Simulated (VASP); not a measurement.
# Beryllium: structure and properties in VASP

What structure and properties does r2SCAN + rVV10 give Beryllium, and how near are they to the measured ones? The steps: relaxing cell and atoms (r2SCAN + rVV10), second relaxation, single point with fields (r2SCAN + rVV10), bands along the symmetry lines (r2SCAN + rVV10), density of states (r2SCAN + rVV10), optical spectrum (r2SCAN + rVV10), zone-centre phonons (r2SCAN + rVV10) and self-consistent run (r2SCAN + rVV10), changed input. The start is a cell from a database of measured crystal structures.

Method: r2SCAN with rVV10; plane waves and PAW (Be), in VASP 6.6.1.

The experiments to compare with:

“D retention and material defects probed using Raman microscopy in JET limiter samples and beryllium-based synthesized samples” (2021, arxiv:2109.15077) quotes from earlier work for Be, hexagonal close-packed (crystalline beryllium, reference value from earlier work): Raman mode (E2g) 455 cm⁻¹ [literature value quoted in the methods section; measurement temperature and sample not …].

**1. Set-up**

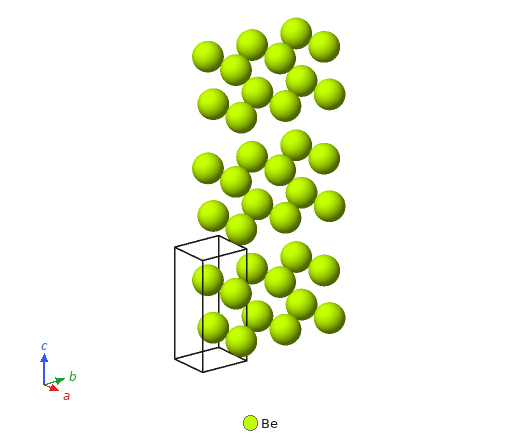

The starting structure, seen slightly off an axis (beryllium green). 2×3×3 cells are drawn.

**2. Relaxing cell and atoms (r2SCAN + rVV10)**

The start need not lie at this functional's minimum. ISIF = 3 frees volume, shape and positions, and EDIFFG sets the threshold on forces and stress at which the search stops. r2SCAN adds the kinetic-energy density, costs more than a GGA and is run with LASPH. LUSE_VDW switches on a nonlocal correlation term for dispersion.

Contents of INCAR:

```
SYSTEM = Be
PREC = Accurate
ENCUT = 400
EDIFF = 1E-06
NELM = 100
ISMEAR = 1
SIGMA = 0.2
LREAL = .FALSE.
ALGO = Normal
METAGGA = R2SCAN
LUSE_VDW = .TRUE.
IVDW_NL = 2
BPARAM = 11.95
CPARAM = 0.0093
LASPH = .TRUE.
NBANDS = 8
LORBIT = 11
LWAVE = .FALSE.
LCHARG = .FALSE.
KPAR = 2
IBRION = 2
NSW = 60
ISIF = 3
EDIFFG = -0.01
```

Contents of POSCAR:

```
Be
1.0
    2.2853000000      0.0000000000      0.0000000000
   -1.1426500000      1.9791278553      0.0000000000
    0.0000000000      0.0000000000      3.5842000000
Be
2
Direct
    0.3333333333      0.6666666667      0.2500000000
    0.6666666667      0.3333333333      0.7500000000
```

Contents of KPOINTS:

```
Automatic mesh
0
Gamma
11 11 6
0 0 0
```

Potentials, in the order of the species: Be (PBE family, release 64).

Started as:

```sh
$ mpirun -np 2 vasp_std
```

What it wrote:

```text
[banner, memory and clock lines left out]
running    2 mpi-ranks, on    1 nodes
 distrk:  each k-point on    1 cores,    2 groups
 distr:  one band on    1 cores,    1 groups

 POSCAR found type information on POSCAR Be
 POSCAR found :  1 types and       2 ions
|                                                                             |
|               ----> ADVICE to this user running VASP <----                  |
|                                                                             |
|     You have switched on vdW-DFT.                                           |
|     This routine was written and supplied by Jiri Klimes. We recommend      |
|     that you carefully read and cite the following publications:            |
|       J. Klimes, D.R. Bowler, A. Michelides                                 |
|          J. Phys.: Cond Matt. 22 022201 (2010)                              |
|       J. Klimes, D.R. Bowler, A. Michelides                                 |
|          Phys. Rev. B. 83, 195131 (2011)                                    |
|     and references therein.                                                 |
|                                                                             |

|                                                                             |
|               ----> ADVICE to this user running VASP <----                  |
|                                                                             |
|     You enforced a specific xc type in the INCAR file but a different       |
|     [... a line on the potential file left out ...]
|     I HOPE YOU KNOW WHAT YOU ARE DOING!                                     |
|                                                                             |

 LDA part: xc-table for (None), standard interpolation
 POSCAR, INCAR and KPOINTS ok, starting setup
 FFT: planning ... GRIDC
 FFT: planning ... GRID_SOFT
 FFT: planning ... GRID
 WAVECAR not read
 entering main loop
       N       E                     dE             d eps       ncg     rms          rms(c)
Total rVV10 correction in eV:      0.0008357     4.2615524
Total rVV10 correction in eV:      0.0008357     4.2615524
DAV:   1    -0.613466860708E+01   -0.61347E+01   -0.16807E+03  1096   0.353E+02
DAV:   2    -0.892678213550E+01   -0.27921E+01   -0.27056E+01  1616   0.398E+01
DAV:   3    -0.893516959747E+01   -0.83875E-02   -0.83862E-02  1048   0.199E+00
DAV:   4    -0.893517363862E+01   -0.40411E-05   -0.40403E-05  1624   0.509E-02
DAV:   5    -0.893517363851E+01    0.10880E-09   -0.22764E-09  1064   0.193E-04    0.127E+00
Total rVV10 correction in eV:      0.0008545     4.2615524
Total rVV10 correction in eV:      0.0008545     4.2615524
DAV:   6    -0.865980704715E+01    0.27537E+00   -0.67611E-02  1160   0.187E+00    0.741E-01
Total rVV10 correction in eV:      0.0008863     4.2615524
Total rVV10 correction in eV:      0.0008863     4.2615524
DAV:   7    -0.865678450430E+01    0.30225E-02   -0.17277E-03  1360   0.351E-01    0.105E-01
Total rVV10 correction in eV:      0.0008971     4.2615524
Total rVV10 correction in eV:      0.0008971     4.2615524
DAV:   8    -0.865678569208E+01   -0.11878E-05   -0.40151E-05  1224   0.464E-02    0.146E-02
Total rVV10 correction in eV:      0.0008934     4.2615524
Total rVV10 correction in eV:      0.0008934     4.2615524
DAV:   9    -0.865678310221E+01    0.25899E-05   -0.13996E-06  1112   0.152E-02    0.198E-03
Total rVV10 correction in eV:      0.0008929     4.2615524
Total rVV10 correction in eV:      0.0008929     4.2615524
DAV:  10    -0.865678318849E+01   -0.86277E-07   -0.14196E-08   536   0.147E-03
Total rVV10 correction in eV:      0.0008929     4.2615524
Total rVV10 correction in eV:      0.0008929     4.2615524
Total rVV10 correction in eV:      0.0008929     4.2615524
Total rVV10 correction in eV:      0.0008929     4.2615524
   1 F= -.86567832E+01 E0= -.86562968E+01  d E =-.865678E+01
 curvature:   0.00 expect dE= 0.000E+00 dE for cont linesearch  0.000E+00
 trial: gam= 0.00000 g(F)=  0.825E-50 g(S)=  0.636E-02 ort = 0.000E+00 (trialstep = 0.100E+01)
 search vector abs. value=  0.636E-02
 bond charge predicted
       N       E                     dE             d eps       ncg     rms          rms(c)
Total rVV10 correction in eV:      0.0008807     4.2615524
Total rVV10 correction in eV:      0.0008807     4.2615524
DAV:   1    -0.866040939677E+01   -0.36263E-02   -0.11455E-02  1272   0.930E-01    0.441E-02
Total rVV10 correction in eV:      0.0008705     4.2615524
Total rVV10 correction in eV:      0.0008705     4.2615524
DAV:   2    -0.866049458010E+01   -0.85183E-04   -0.11736E-04  1288   0.836E-02    0.300E-02
Total rVV10 correction in eV:      0.0008466     4.2615524
Total rVV10 correction in eV:      0.0008466     4.2615524
DAV:   3    -0.866051954564E+01   -0.24966E-04   -0.25928E-05  1040   0.647E-02    0.693E-03
Total rVV10 correction in eV:      0.0008512     4.2615524
Total rVV10 correction in eV:      0.0008512     4.2615524
DAV:   4    -0.866051121545E+01    0.83302E-05   -0.11696E-06  1072   0.135E-02    0.793E-04
Total rVV10 correction in eV:      0.0008511     4.2615524
Total rVV10 correction in eV:      0.0008511     4.2615524
DAV:   5    -0.866051123209E+01   -0.16636E-07   -0.16483E-08   512   0.148E-03
Total rVV10 correction in eV:      0.0008510     4.2615524
Total rVV10 correction in eV:      0.0008510     4.2615524
Total rVV10 correction in eV:      0.0008510     4.2615524
Total rVV10 correction in eV:      0.0008510     4.2615524
   2 F= -.86605112E+01 E0= -.86600112E+01  d E =-.372804E-02
[...]
3 F= -.86606004E+01 E0= -.86600968E+01  d E =-.381718E-02
[...]
4 F= -.86606006E+01 E0= -.86600966E+01  d E =-.381737E-02
 curvature:  -0.58 expect dE=-0.149E-04 dE for cont linesearch -0.431E-06
 ZBRENT: bracketing found
 ZBRENT: accuracy reached
 trial: gam= 0.01488 g(F)=  0.116E-49 g(S)=  0.258E-04 ort =-0.688E-04 (trialstep = 0.104E+01)
 search vector abs. value=  0.252E-04
 bond charge predicted
       N       E                     dE             d eps       ncg     rms          rms(c)
Total rVV10 correction in eV:      0.0008434     4.2615524
Total rVV10 correction in eV:      0.0008434     4.2615524
DAV:   1    -0.866061544661E+01   -0.15176E-04   -0.13775E-04  1192   0.600E-02    0.357E-03
Total rVV10 correction in eV:      0.0008428     4.2615524
Total rVV10 correction in eV:      0.0008428     4.2615524
DAV:   2    -0.866061513632E+01    0.31029E-06   -0.75445E-07  1104   0.642E-03
Total rVV10 correction in eV:      0.0008420     4.2615524
Total rVV10 correction in eV:      0.0008420     4.2615524
Total rVV10 correction in eV:      0.0008421     4.2615524
Total rVV10 correction in eV:      0.0008421     4.2615524
   5 F= -.86606151E+01 E0= -.86600996E+01  d E =-.145773E-04
 trial-energy change:   -0.000015  1 .order   -0.000014   -0.000026   -0.000003
 step:   1.1750(harm=  1.1750)  dis= 0.00000  next Energy=    -8.660615 (dE=-0.146E-04)
 reached required accuracy - stopping structural energy minimisation
```

Elapsed: 38 s, on 2 MPI ranks of AMD EPYC 7R43, shared host; peak memory 0.26 GiB; 74 s of CPU time.

Lines that name or quote the potential files are left out of all logs, and their timing lines are given in words.

OUTCAR, selected parts (step 2):

```text
ion  position               nearest neighbor table
   1  0.333  0.667  0.250-   2 2.23   2 2.23   2 2.23   2 2.23   2 2.23   2 2.23
   2  0.667  0.333  0.750-   1 2.23   1 2.23   1 2.23   1 2.23   1 2.23   1 2.23

  LATTYP: Found a hexagonal cell.
 ALAT       =     2.2853000000
 C/A-ratio  =     1.5683717674

 Subroutine GETGRP returns: Found 24 space group operations
 (whereof 12 operations were pure point group operations)

The static configuration has the point symmetry D_3d.
 The point group associated with its full space group is D_6h.

 Found     64 irreducible k-points:

   k-points           NKPTS =     64   k-points in BZ     NKDIM =     64   number of bands    NBANDS=      8

   dimension x,y,z NGX =    16 NGY =   16 NGZ =   24
   dimension x,y,z NGXF=    32 NGYF=   32 NGZF=   48

   ENCUT  =  400.0 eV  29.40 Ry    5.42 a.u.   3.73  3.73  5.84*2*pi/ulx,y,z

   NELECT =       4.0000    total number of electrons

 k-points in reciprocal lattice and weights: Automatic mesh
   0.00000000  0.00000000  0.00000000       0.001
   0.09090909  0.00000000  0.00000000       0.008
   0.18181818  0.00000000  0.00000000       0.008
   0.27272727  0.00000000  0.00000000       0.008
   0.36363636  0.00000000  0.00000000       0.008
   0.45454545  0.00000000  0.00000000       0.008
   0.09090909  0.09090909  0.00000000       0.008
   0.18181818  0.09090909  0.00000000       0.017
   0.27272727  0.09090909  0.00000000       0.017
[...]
0.27272727  0.27272727  0.50000000       0.008
   0.36363636  0.27272727  0.50000000       0.008

 average (electrostatic) potential at core
       1 -33.2838       2 -33.2838

 E-fermi :   7.4818

 k-point     1 :       0.0000    0.0000    0.0000
  band No.  band energies     occupation
      1      -5.1131      2.00000
      2       2.3568      2.00000
      3       8.1508     -0.00002
      4      24.4949      0.00000
      5      24.4949      0.00000
      6      27.5151      0.00000
      7      27.5151      0.00000
    ...

 k-point     2 :       0.0909    0.0000    0.0000
  band No.  band energies     occupation
      1      -4.8560      2.00000
      2       2.6884      2.00000
      3       8.2369     -0.00000
      4      22.4441      0.00000
      5      23.1061      0.00000
      6      27.5016      0.00000
      7      28.1563      0.00000
    ...

 k-point     3 :       0.1818    0.0000    0.0000
  band No.  band energies     occupation
      1      -4.0840      2.00000
      2       3.6811      2.00000
      3       8.4360     -0.00000
      4      18.5099      0.00000
      5      21.0188      0.00000
      6      26.9373      0.00000
      7      27.0559      0.00000
    ...

  Total        0.0021391      0.0021391      0.0054081      0.0000000     -0.0000000      0.0000000
  in kB        0.2166345      0.2166345      0.5476897      0.0000000     -0.0000000      0.0000000
  external PRESSURE =       0.3269862 kB  Pullay stress =       0.0000000 kB

  energy-cutoff  :      400.00
  volume of cell :       15.82
      direct lattice vectors                 reciprocal lattice vectors
     2.262468222  0.000000000  0.000000000     0.441995158  0.255186024  0.000000000
    -1.131234111  1.959354955 -0.000000000     0.000000000  0.510372047 -0.000000000
    -0.000000000  0.000000000  3.568803037    -0.000000000  0.000000000  0.280205993

 POSITION                                       TOTAL-FORCE (eV/Angst)
 -----------------------------------------------------------------------------------
     -0.00000      1.30624      0.89220        -0.000000     -0.000000      0.000000
      1.13123      0.65312      2.67660         0.000000      0.000000     -0.000000
 -----------------------------------------------------------------------------------
    total drift:                                0.000000     -0.000000      0.000000

  FREE ENERGIE OF THE ION-ELECTRON SYSTEM (eV)
  ---------------------------------------------------
  free  energy   TOTEN  =        -8.6606151363 eV

  energy  without entropy=       -8.6590684265  energy(sigma->0) =       -8.66009957

 reached required accuracy - stopping structural energy minimisation

 total charge
# of ion       s       p       d       tot
------------------------------------------
    1        0.406   0.764   0.000   1.171
    2        0.406   0.764   0.000   1.171
--------------------------------------------------
tot          0.813   1.528   0.000   2.341

[... 3 further parts left out ...]
```

CONTCAR:

```
Be
   1.00000000000000
     2.2624682217809697    0.0000000000000000    0.0000000000000000
    -1.1312341108904849    1.9593549553478062   -0.0000000000000000
    -0.0000000000000000    0.0000000000000000    3.5688030366897467
  Be
     2
Direct
     0.3333333332999970    0.6666666667000030    0.2500000000000000
     0.6666666667000030    0.3333333332999970    0.7500000000000000
```

The k-mesh is coarse for a metal. The PAW data sets were made with PBE, which is usual practice but a small mismatch for other functionals. The run keeps the 24 symmetry operations of its start, so it cannot find a distortion of lower symmetry.

The steps of the relaxation:

```
step  energy less that of the first step (eV)  largest force (eV/Å)  pressure (GPa)  volume (Å³)
   1                                   0.0000                0.0000           -2.83        16.21
   2                                  -0.0037                0.0000           -0.39        15.88
   3                                  -0.0038                0.0000            0.02        15.82
   4                                  -0.0038                0.0000            0.08        15.82
   5                                  -0.0038                0.0000            0.03        15.82
```

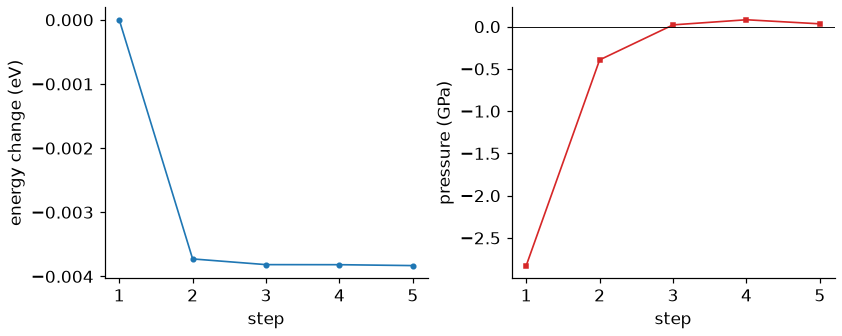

Energy and pressure along the relaxation.

```
conventional cell, symmetrised  before  after  change
                         a (Å)   2.285  2.262  -1.0 %
                         b (Å)   2.285  2.262  -1.0 %
                         c (Å)   3.584  3.569  -0.4 %
              volume (Å³/atom)    8.11   7.91  -2.4 %
```

The relaxed structure:

```
Be
1.0
     2.26247    0.00000    0.00000
    -1.13123    1.95935    0.00000
     0.00000    0.00000    3.56880
Be
2
Direct
  0.33333 0.66667 0.25000
  0.66667 0.33333 0.75000
```

This step gave:

```
electrons                       : 4
bands                           : 8
irreducible k-points            : 64
symmetry operations             : 24
free energy (TOTEN)             : -8.661 eV
energy at zero smearing         : -8.660 eV
Fermi energy                    : 7.482 eV
pressure                        : 0.03270 GPa
metallic                        : yes
SCF cycles over all ionic steps : 24
```

It ends with forces that vanish by symmetry and a pressure of 0.03 GPa. The volume lies -2.4 % from that of the database's start, which holds the thermal and zero-point expansion of its experiment.

(Part 1 of 4 ends here.)

[Lines on the potential files, build, host, timing and source positions are cut from VASP's logs without a mark.]

[Logs are printed without paths, hosts, clocks, repeated set-up lines and the standing remarks that a program may print on its own settings, such as how far it seeks lower states.]

[Hosts, paths, dates, database ids (printed as entryN), source tags and the programs' standing remarks are cut or masked in the printed files.]

[A measured line is paired with the nearest computed mode of its activity, which favours agreement.]

[In band tables of VASP the shares of atoms and orbitals are scaled to a sum of 1 inside the atoms' spheres.]
